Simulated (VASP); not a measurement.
# What spin-orbit coupling changes in InBi, part 3 of 3

Aim: run bands, DOS and a relaxation of InBi twice, without and with spin-orbit coupling. All runs use r2SCAN. Left out of this account: 1 further run (fields: a reference on another mesh). The start is a computed cell from the Materials Project.

VASP 6.6.1, plane waves and PAW; the level of theory is named at each step.

Still holding for the runs below: The k-mesh is coarse for a metal.

So far. Step 3 (Band structure (r2SCAN + SOC)): There is no gap at this level. Without the coupling there was no gap either. The run took 6.0 times the core time, with 40 spinor bands against 26. Step 4 (Total and projected DOS (r2SCAN)): Of the states within 0.3 eV of the Fermi level, the largest shares in the PAW spheres are Bi p 40 % and In p 11 %. The rest lies in smaller channels or between the spheres.

## (5) Density of states (r2SCAN + SOC)

This step: r2SCAN, spin-orbit coupling; plane waves and PAW (In_d, Bi_d) (VASP 6.6.1).

Here the states are counted by energy and projected on the atoms.

INCAR

```
SYSTEM = InBi
PREC = Accurate
ENCUT = 400
EDIFF = 1E-06
NELM = 100
ISMEAR = -5
SIGMA = 0.05
LREAL = .FALSE.
ALGO = Normal
METAGGA = R2SCAN
LASPH = .TRUE.
LNONCOLLINEAR = .TRUE.
MAGMOM = 0 0 0 0 0 0
NBANDS = 40
GGA_COMPAT = .FALSE.
LSORBIT = .TRUE.
LORBIT = 11
LWAVE = .FALSE.
LCHARG = .FALSE.
KPAR = 2
NEDOS = 2001
```

POSCAR

```
InBi
1.0
    0.0000000000      3.3835383100      3.3835383100
    3.3835383100      0.0000000000      3.3835383100
    3.3835383100      3.3835383100      0.0000000000
In Bi
1 1
Direct
    0.0000000000      0.0000000000      0.0000000000
    0.2500000000      0.2500000000      0.2500000000
```

KPOINTS

```
Automatic mesh
0
Gamma
9 9 9
0 0 0
```

PAW data sets: In_d and Bi_d (PBE family, release 64).

On the command line:

```sh
$ mpirun -np 2 vasp_ncl
```

The log of the run:

```text
[... set-up lines as in an earlier step ...]
 entering main loop
       N       E                     dE             d eps       ncg     rms          rms(c)
DAV:   1     0.214806010003E+03    0.21481E+03   -0.12215E+04  4400   0.143E+03
DAV:   2    -0.528105384587E+02   -0.26762E+03   -0.26132E+03  4424   0.439E+02
DAV:   3    -0.863143179140E+02   -0.33504E+02   -0.33180E+02  5152   0.181E+02
DAV:   4    -0.879484178419E+02   -0.16341E+01   -0.16308E+01  5360   0.437E+01
DAV:   5    -0.880448671132E+02   -0.96449E-01   -0.96330E-01  7272   0.885E+00    0.447E+00
DAV:   6    -0.820453885694E+02    0.59995E+01   -0.20260E+00  5456   0.258E+01    0.196E+00
DAV:   7    -0.820374012161E+02    0.79874E-02   -0.89314E-02  5320   0.335E+00    0.128E+00
DAV:   8    -0.820445554514E+02   -0.71542E-02   -0.32640E-02  5288   0.161E+00    0.628E-01
DAV:   9    -0.820453448338E+02   -0.78938E-03   -0.31482E-03  6632   0.585E-01    0.449E-01
DAV:  10    -0.820453317974E+02    0.13036E-04   -0.10402E-03  5712   0.492E-01    0.154E-01
DAV:  11    -0.820453135119E+02    0.18285E-04   -0.49451E-04  5712   0.311E-01    0.252E-02
DAV:  12    -0.820453173642E+02   -0.38523E-05   -0.67051E-05  5624   0.119E-01    0.956E-03
DAV:  13    -0.820453162426E+02    0.11216E-05   -0.50674E-06  5480   0.165E-02    0.719E-03
DAV:  14    -0.820453157640E+02    0.47861E-06   -0.59116E-07  3304   0.121E-02
   1 F= -.82045316E+02 E0= -.82045316E+02  d E =0.000000E+00  mag=     0.0000     0.0000     0.0000
 -----------------------------------------------------------------------------
|                                                                             |
|           W    W    AA    RRRRR   N    N  II  N    N   GGGG   !!!           |
|           W    W   A  A   R    R  NN   N  II  NN   N  G    G  !!!           |
|           W    W  A    A  R    R  N N  N  II  N N  N  G       !!!           |
|           W WW W  AAAAAA  RRRRR   N  N N  II  N  N N  G  GGG   !            |
|           WW  WW  A    A  R   R   N   NN  II  N   NN  G    G                |
|           W    W  A    A  R    R  N    N  II  N    N   GGGG   !!!           |
|                                                                             |
|     Tetrahedron method does not include variations of the Fermi             |
|     occupations, so forces and stress will be inaccurate. We suggest        |
|     using a different smearing scheme ISMEAR = 1 or 2 for metals in         |
|     relaxations.                                                            |
|                                                                             |
 -----------------------------------------------------------------------------
```

Run time: 5 min. Hardware: 2 MPI ranks of Intel Xeon Platinum 8488C (Sapphire Rapids), shared host; peak memory 0.85 GiB.

From OUTCAR (step 5):

```text
   NELECT =      28.0000    total number of electrons

 E-fermi :   4.6942

 k-point     1 :       0.0000    0.0000    0.0000
  band No.  band energies     occupation
    ...
     22      -7.5800      1.00000
     23       2.7139      1.00000
     24       2.7139      1.00000
     25       2.9864      1.00000
     26       2.9864      1.00000
     27       4.9335     -0.13182
     28       4.9335     -0.12900
     29       4.9335      0.00000
     30       4.9335      0.00000
     31       7.1237      0.00000
    ...

  Total        0.0952306      0.0952306      0.0952306     -0.0000000     -0.0000000      0.0000000
  in kB        1.9694457      1.9694457      1.9694457     -0.0000000     -0.0000000      0.0000000
  external PRESSURE =       1.9694457 kB  Pullay stress =       0.0000000 kB

 POSITION                                       TOTAL-FORCE (eV/Angst)
 -----------------------------------------------------------------------------------
      0.00000      0.00000      0.00000         0.000000      0.000000      0.000000
      1.69177      1.69177      1.69177        -0.000000     -0.000000     -0.000000
 -----------------------------------------------------------------------------------
    total drift:                               -0.000000     -0.000000     -0.000000

  FREE ENERGIE OF THE ION-ELECTRON SYSTEM (eV)
  ---------------------------------------------------
  free  energy   TOTEN  =       -82.0453157640 eV

  energy  without entropy=      -82.0453157640  energy(sigma->0) =      -82.04531576

 Spin-Orbit-Coupling matrix elements
 Ion:    1  E_soc:     -0.0784957
 Ion:    2  E_soc:     -1.5642786

 magnetization (x)
# of ion       s       p       d       tot
------------------------------------------
    1       -0.000   0.000  -0.000  -0.000
    2        0.000   0.000   0.000   0.000
--------------------------------------------------
tot         -0.000   0.000  -0.000  -0.000

 magnetization (y)
# of ion       s       p       d       tot
------------------------------------------
    1       -0.000   0.000  -0.000  -0.000
    2        0.000  -0.000   0.000  -0.000
--------------------------------------------------
tot         -0.000  -0.000  -0.000  -0.000

 magnetization (z)
# of ion       s       p       d       tot
------------------------------------------
    1       -0.000  -0.000   0.000  -0.000
    2        0.000   0.000   0.000   0.000
--------------------------------------------------
tot         -0.000  -0.000   0.000  -0.000

[... 8 parts as in an earlier step ...]

[... 9 further parts left out ...]
```

This step gave:

| Quantity | Value |
| --- | --- |
| electronic steps | 14 |
| bands | 40 |
| irreducible k points | 55 |
| free energy (TOTEN) | -82.0453 eV |
| Fermi energy | 4.694 eV |
| pressure | 0.1969 GPa |
| DOS at the Fermi level | 0.1329 states/eV/cell |

On-site spin-orbit energy by atom:

```csv
atom,on-site spin-orbit energy (eV)
In1,-0.08
Bi2,-1.56
```

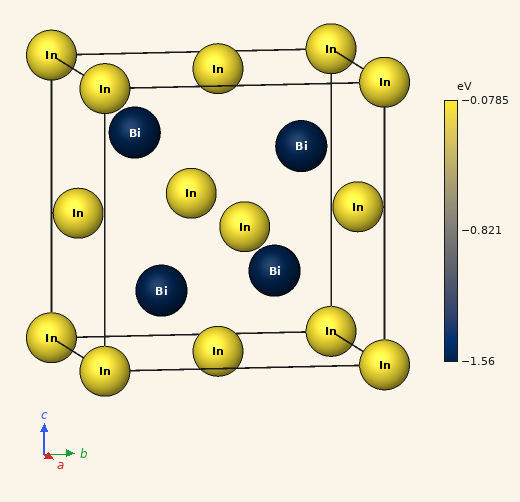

Atoms coloured by on-site spin-orbit energy. Some periodic images of atoms are drawn too.

The density of states has structure finer than the step of the table below, so its rows give means over 1 eV, whole bins alone (the curve runs from -12.0 to 2.83 eV). Peaks (eV: height): total -11.0: 3.46, -5.9: 2.87, -2.2: 2.25, 1.3: 2.36; Bi p -5.9: 0.402, -2.9: 0.582, -2.2: 0.699, 1.3: 0.380; In p -3.7: 0.139, -2.9: 0.293, -2.2: 0.344, 1.3: 0.228; In s -5.9: 1.13, 1.3: 0.308; Bi s -11.0: 2.34.

States under -12.0 eV and over 2.8 eV are left out. Density of states against energy, zero at the Fermi level; means over each step; values in states/eV/cell:

```csv
energy (eV),total,Bi p,In p,In s,Bi s,In d
-11,1.51,0.00158,0.0324,0.0404,0.980,0.0556
-10,0,0,0,0,0,0
-9,0,0,0,0,0,0
-8,0,0,0,0,0,0
-7,0,0,0,0,0,0
-6,1.36,0.199,0.0189,0.534,0.0379,0.00400
-5,0.441,0.0661,0.0109,0.150,0.0352,0.00364
-4,0.408,0.105,0.0349,0.0496,0.0184,0.00399
-3,1.18,0.347,0.154,0.0387,0.0112,0.0107
-2,1.85,0.590,0.273,0.0335,0.0101,0.0219
-1,0.680,0.229,0.103,0.0131,0.00423,0.0115
0,0.209,0.0536,0.0254,0.0214,0.00968,0.00352
1,1.26,0.218,0.133,0.167,0.0613,0.0184
2,1.04,0.132,0.147,0.0883,0.0429,0.0166
```

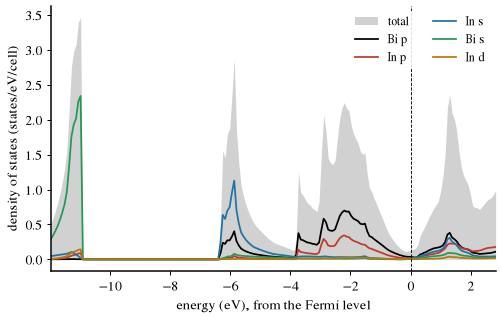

Density of states against energy.

The DOS at the Fermi level goes from 1.0e-4 to 0.133 states/eV/cell, a number that is sensitive to the mesh. The run took 7.8 times the core time, with 40 spinor bands against 26. Of the states within 0.3 eV of the Fermi level, the largest shares in the PAW spheres are Bi p 27 %, In p 12 % and In s 9 %. The rest lies in smaller channels or between the spheres.

## (6) Relaxing cell and atoms (r2SCAN)

This step: r2SCAN; plane waves and PAW (In_d, Bi_d) (VASP 6.6.1).

Last, the cell itself: ISIF = 3 frees volume, shape and positions, first without the coupling.

INCAR

```
SYSTEM = InBi
PREC = Accurate
ENCUT = 400
EDIFF = 1E-06
NELM = 100
ISMEAR = -1
SIGMA = 0.05
LREAL = .FALSE.
ALGO = Normal
METAGGA = R2SCAN
LASPH = .TRUE.
NBANDS = 20
LORBIT = 11
LWAVE = .FALSE.
LCHARG = .FALSE.
KPAR = 2
IBRION = 2
NSW = 60
ISIF = 3
EDIFFG = -0.01
```

POSCAR is that of step 5.

KPOINTS is that of step 5.

On the command line:

```sh
$ mpirun -np 2 vasp_std
```

The log of the run:

```text
[... set-up lines as in an earlier step ...]
 entering main loop
       N       E                     dE             d eps       ncg     rms          rms(c)
DAV:   1     0.161423753249E+03    0.16142E+03   -0.12762E+04  1400   0.142E+03
DAV:   2    -0.665359930689E+02   -0.22796E+03   -0.22434E+03  1408   0.379E+02
DAV:   3    -0.864337890358E+02   -0.19898E+02   -0.19794E+02  1676   0.138E+02
DAV:   4    -0.871615263092E+02   -0.72774E+00   -0.72738E+00  1708   0.289E+01
DAV:   5    -0.872090514680E+02   -0.47525E-01   -0.47524E-01  2128   0.588E+00    0.434E+00
DAV:   6    -0.812385512500E+02    0.59705E+01   -0.21352E+00  1556   0.262E+01    0.197E+00
DAV:   7    -0.812356494859E+02    0.29018E-02   -0.72458E-02  1624   0.296E+00    0.128E+00
DAV:   8    -0.812457718404E+02   -0.10122E-01   -0.42953E-02  1584   0.169E+00    0.558E-01
DAV:   9    -0.812459800555E+02   -0.20822E-03   -0.49375E-03  1892   0.977E-01    0.281E-01
DAV:  10    -0.812461189599E+02   -0.13890E-03   -0.19185E-03  1824   0.619E-01    0.121E-01
DAV:  11    -0.812459949957E+02    0.12396E-03   -0.42322E-04  1872   0.317E-01    0.314E-02
DAV:  12    -0.812459972155E+02   -0.22198E-05   -0.32616E-05  1944   0.485E-02    0.447E-03
DAV:  13    -0.812459971859E+02    0.29588E-07   -0.11412E-06  1232   0.768E-03
   1 F= -.81245997E+02 E0= -.81245271E+02  d E =-.812460E+02
 curvature:   0.00 expect dE= 0.000E+00 dE for cont linesearch  0.000E+00
 trial: gam= 0.00000 g(F)=  0.674E-44 g(S)=  0.524E-03 ort = 0.000E+00 (trialstep = 0.100E+01)
 search vector abs. value=  0.524E-03
 bond charge predicted
       N       E                     dE             d eps       ncg     rms          rms(c)
DAV:   1    -0.812587404374E+02   -0.12743E-01   -0.33105E-01  1660   0.956E+00    0.656E-01
DAV:   2    -0.812480820628E+02    0.10658E-01   -0.20618E-02  1672   0.257E+00    0.246E-01
DAV:   3    -0.812462742094E+02    0.18079E-02   -0.68146E-03  1928   0.134E+00    0.141E-01
DAV:   4    -0.812462730600E+02    0.11494E-05   -0.16160E-04  1472   0.124E-01    0.101E-01
DAV:   5    -0.812462727722E+02    0.28779E-06   -0.76321E-05  1712   0.649E-02    0.337E-02
DAV:   6    -0.812462762471E+02   -0.34749E-05   -0.50789E-06  1428   0.144E-02    0.179E-02
DAV:   7    -0.812462792046E+02   -0.29575E-05   -0.77423E-06  1472   0.209E-02    0.171E-03
DAV:   8    -0.812462798274E+02   -0.62276E-06   -0.83338E-07   816   0.112E-02
   2 F= -.81246280E+02 E0= -.81245585E+02  d E =-.282641E-03
 trial-energy change:   -0.000283  1 .order   -0.000231   -0.000524    0.000061
 step:   0.9295(harm=  0.8950)  dis= 0.00000  next Energy=   -81.246282 (dE=-0.285E-03)
 reached required accuracy - stopping structural energy minimisation
```

Wall time 51 s (2 MPI ranks); peak memory 0.38 GiB.

From OUTCAR (step 6):

```text
   k-points           NKPTS =     35   k-points in BZ     NKDIM =     35   number of bands    NBANDS=     20

   NELECT =      28.0000    total number of electrons

 E-fermi :   4.3929

 k-point     1 :       0.0000    0.0000    0.0000
  band No.  band energies     occupation
    ...
     11      -7.6073      2.00000
     12       2.7913      2.00000
     13       4.3949      0.97981
     14       4.3949      0.97972
     15       4.3949      0.97972
     16       7.4928      0.00000
     17       7.4928      0.00000
     18       7.4928      0.00000
     19       9.8157      0.00000
     20      13.1742      0.00000

  Total        0.0099820      0.0099820      0.0099820      0.0000000      0.0000000      0.0000000
  in kB        0.2077132      0.2077132      0.2077132      0.0000000      0.0000000      0.0000000
  external PRESSURE =       0.2077132 kB  Pullay stress =       0.0000000 kB

 POSITION                                       TOTAL-FORCE (eV/Angst)
 -----------------------------------------------------------------------------------
      3.37659      3.37659      0.00000         0.000000      0.000000      0.000000
      1.68830      1.68830      1.68830        -0.000000     -0.000000     -0.000000
 -----------------------------------------------------------------------------------
    total drift:                                0.000004      0.000004      0.000004

  FREE ENERGIE OF THE ION-ELECTRON SYSTEM (eV)
  ---------------------------------------------------
  free  energy   TOTEN  =       -81.2462798274 eV

  energy  without entropy=      -81.2448900728  energy(sigma->0) =      -81.24558495

 reached required accuracy - stopping structural energy minimisation

[... 6 parts as in an earlier step ...]

[... 10 further parts left out ...]
```

The run keeps the 24 symmetry operations of its start, so it cannot find a distortion of lower symmetry.

Step by step:

```csv
step,energy less that of the first step (eV),largest force (eV/Å),pressure (GPa),volume (Å³)
1,0.0000,0.0000,-0.18,77.47
2,-0.0003,0.0000,0.02,77.00
```

```csv
"conventional cell, symmetrised",before,after,change
a (Å),6.767,6.753,-0.2 %
b (Å),6.767,6.753,-0.2 %
c (Å),6.767,6.753,-0.2 %
volume (Å³/atom),38.74,38.50,-0.6 %
```

Final coordinates:

```cif
data_structure
_symmetry_space_group_name_H-M 'P 1'
_symmetry_Int_Tables_number 1
_cell_length_a 4.7752
_cell_length_b 4.7752
_cell_length_c 4.7752
_cell_angle_alpha 60.000
_cell_angle_beta 60.000
_cell_angle_gamma 60.000
_cell_volume 77.00
loop_
_atom_site_label
_atom_site_type_symbol
_atom_site_fract_x
_atom_site_fract_y
_atom_site_fract_z
_atom_site_occupancy
In1 In 0.00000 0.00000 0.00000 1
Bi2 Bi 0.25000 0.25000 0.25000 1
```

This step gave:

```yaml
bands: 20
irreducible_k_points: 35
free_energy_toten: -81.2463 eV
energy_at_zero_smearing: -81.2456 eV
fermi_energy: 4.393 eV
pressure: 0.02077 GPa
scf_cycles_over_all_ionic_steps: 21
```

It ends with forces that vanish by symmetry and a pressure of 0.02 GPa.

## (7) Relaxing cell and atoms (r2SCAN + SOC)

This step: r2SCAN, spin-orbit coupling; plane waves and PAW (In_d, Bi_d) (VASP 6.6.1).

The same relaxation with spinors and spin-orbit coupling.

Edit INCAR of step 6 so:

```diff
@@ -11,3 +11,7 @@
 LASPH = .TRUE.
-NBANDS = 20
+LNONCOLLINEAR = .TRUE.
+MAGMOM = 0 0 0 0 0 0
+NBANDS = 40
+GGA_COMPAT = .FALSE.
+LSORBIT = .TRUE.
 LORBIT = 11
```

POSCAR is that of step 6.

KPOINTS is that of step 6.

On the command line:

```sh
$ mpirun -np 2 vasp_ncl
```

The log of the run:

```text
[... set-up lines as in an earlier step ...]
 entering main loop
       N       E                     dE             d eps       ncg     rms          rms(c)
[... 13 cycles as in an earlier step ...]
   1 F= -.82047547E+02 E0= -.82046710E+02  d E =-.820475E+02  mag=     0.0000     0.0000    -0.0000
 curvature:   0.00 expect dE= 0.000E+00 dE for cont linesearch  0.000E+00
 trial: gam= 0.00000 g(F)=  0.278E-46 g(S)=  0.795E-03 ort = 0.000E+00 (trialstep = 0.100E+01)
 search vector abs. value=  0.795E-03
 bond charge predicted
       N       E                     dE             d eps       ncg     rms          rms(c)
DAV:   1    -0.820667306291E+02   -0.19184E-01   -0.50136E-01  6000   0.120E+01    0.784E-01
DAV:   2    -0.820508252380E+02    0.15905E-01   -0.30416E-02  5616   0.317E+00    0.301E-01
DAV:   3    -0.820480365980E+02    0.27886E-02   -0.10627E-02  6440   0.168E+00    0.138E-01
DAV:   4    -0.820480018329E+02    0.34765E-04   -0.38135E-04  5032   0.205E-01    0.809E-02
DAV:   5    -0.820479815155E+02    0.20317E-04   -0.92927E-05  5872   0.772E-02    0.385E-02
DAV:   6    -0.820479829626E+02   -0.14471E-05   -0.59027E-06  5032   0.191E-02    0.189E-02
DAV:   7    -0.820479835700E+02   -0.60740E-06   -0.14262E-05  4168   0.213E-02    0.118E-02
DAV:   8    -0.820479842727E+02   -0.70263E-06   -0.13814E-06  4088   0.107E-02
   2 F= -.82047984E+02 E0= -.82047117E+02  d E =-.436906E-03  mag=    -0.0000    -0.0000    -0.0000
 trial-energy change:   -0.000437  1 .order   -0.000384   -0.000795    0.000027
 step:   0.9764(harm=  0.9675)  dis= 0.00000  next Energy=   -82.047985 (dE=-0.437E-03)
 reached required accuracy - stopping structural energy minimisation
```

Run time: 8.2 min. Hardware: 2 MPI ranks; peak memory 0.87 GiB; 16 min of CPU time.

Parts of OUTCAR (step 7):

```text
   NELECT =      28.0000    total number of electrons

 E-fermi :   4.4628

 k-point     1 :       0.0000    0.0000    0.0000
  band No.  band energies     occupation
    ...
     22      -7.6201      1.00000
     23       2.6023      1.00000
     24       2.6023      1.00000
     25       2.9110      1.00000
     26       2.9110      1.00000
     27       4.8535      0.00040
     28       4.8535      0.00040
     29       4.8535      0.00040
     30       4.8535      0.00040
     31       7.0455      0.00000
    ...

  Total       -0.0035165     -0.0035165     -0.0035165      0.0000000      0.0000000     -0.0000000
  in kB       -0.0721744     -0.0721744     -0.0721744      0.0000000      0.0000000     -0.0000000
  external PRESSURE =      -0.0721744 kB  Pullay stress =       0.0000000 kB

 POSITION                                       TOTAL-FORCE (eV/Angst)
 -----------------------------------------------------------------------------------
      6.78418      6.78418      6.78418        -0.000000     -0.000000     -0.000000
      1.69605      1.69605      1.69605         0.000000      0.000000      0.000000
 -----------------------------------------------------------------------------------
    total drift:                               -0.000000     -0.000000     -0.000000

  FREE ENERGIE OF THE ION-ELECTRON SYSTEM (eV)
  ---------------------------------------------------
  free  energy   TOTEN  =       -82.0479842727 eV

  energy  without entropy=      -82.0462494882  energy(sigma->0) =      -82.04711688

 Spin-Orbit-Coupling matrix elements
 Ion:    1  E_soc:     -0.0795161
 Ion:    2  E_soc:     -1.5763593

 magnetization (x)
# of ion       s       p       d       tot
------------------------------------------
    1        0.000  -0.000   0.000  -0.000
    2        0.000  -0.000  -0.000  -0.000
--------------------------------------------------
tot          0.000  -0.000  -0.000  -0.000

 magnetization (y)
# of ion       s       p       d       tot
------------------------------------------
    1        0.000   0.000   0.000   0.000
    2        0.000  -0.000   0.000  -0.000
--------------------------------------------------
tot          0.000  -0.000   0.000  -0.000

 magnetization (z)
# of ion       s       p       d       tot
------------------------------------------
    1        0.000  -0.000   0.000  -0.000
    2        0.000  -0.000  -0.000  -0.000
--------------------------------------------------
tot          0.000  -0.000   0.000  -0.000

[... 8 parts as in an earlier step ...]

[... 10 further parts left out ...]
```

The steps of the relaxation:

```csv
step,energy less that of the first step (eV),largest force (eV/Å),pressure (GPa),volume (Å³)
1,0.0000,0.0000,0.22,77.47
2,-0.0004,0.0000,-0.01,78.06
```

```csv
"conventional cell, symmetrised",before,after,change
a (Å),6.767,6.784,+0.3 %
b (Å),6.767,6.784,+0.3 %
c (Å),6.767,6.784,+0.3 %
volume (Å³/atom),38.74,39.03,+0.8 %
```

Final coordinates:

```
In Bi
1.0
     0.00000    3.39209    3.39209
     3.39209    0.00000    3.39209
     3.39209    3.39209    0.00000
In Bi
1 1
Direct
  0.00000 0.00000 0.00000
  0.25000 0.25000 0.25000
```

This step gave:

```yaml
bands: 40
irreducible_k_points: 55
free_energy_toten: -82.0480 eV
energy_at_zero_smearing: -82.0471 eV
fermi_energy: 4.463 eV
pressure: -0.007217 GPa
```

On-site spin-orbit energy by atom:

```csv
atom,on-site spin-orbit energy (eV)
In1,-0.08
Bi2,-1.58
```

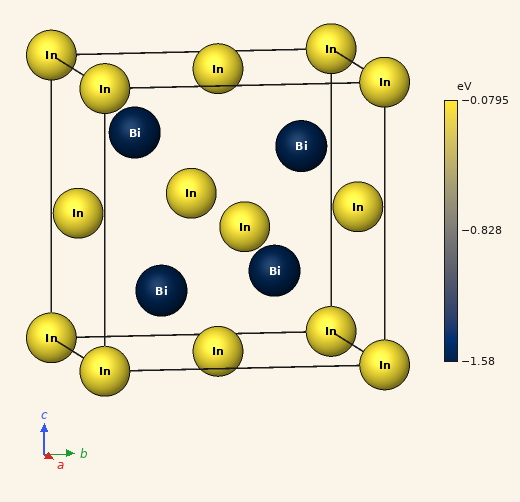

Atoms coloured by on-site spin-orbit energy. Some periodic images of atoms are drawn too.

The cell ends at 39.03 Å³/atom, +1.4 % from the run without the coupling. The run took 9.6 times the core time, with 40 spinor bands against 20.

## (8) The runs together

```
                               quantity  without  with spin-orbit coupling
                               gap (eV)     none                      none
                    core minutes, bands      3.9                        23
DOS at the Fermi level (states/eV/cell)   1.0e-4                     0.133
                      core minutes, DOS      1.3                        10
               relaxed volume (Å³/atom)    38.50                     39.03
               core minutes, relaxation      1.7                        16
```

## (9) Outcome

```yaml
gap_ev_without_with: none → none
dos_at_the_fermi_level_states_ev_cell_without_with: 1.0e-4 → 0.133
relaxed_volume_a3_atom_without_with: 38.50 → 39.03
```

InBi has no gap with or without spin-orbit coupling. The relaxed volume moves by +1.4 %. The spinor runs cost 6.0 to 9.6 times as much, on a shared host.

[Lines on the potential files, build, host, timing and source positions are cut from VASP's logs without a mark.]

[Logs are printed without paths, hosts, clocks, repeated set-up lines and the standing remarks that a program may print on its own settings, such as how far it seeks lower states.]

[Hosts, paths, dates, database ids (printed as entryN), source tags and the programs' standing remarks are cut or masked in the printed files.]

[A measured line is paired with the nearest computed mode of its activity, which favours agreement.]

[In band tables of VASP the shares of atoms and orbitals are scaled to a sum of 1 inside the atoms' spheres.]
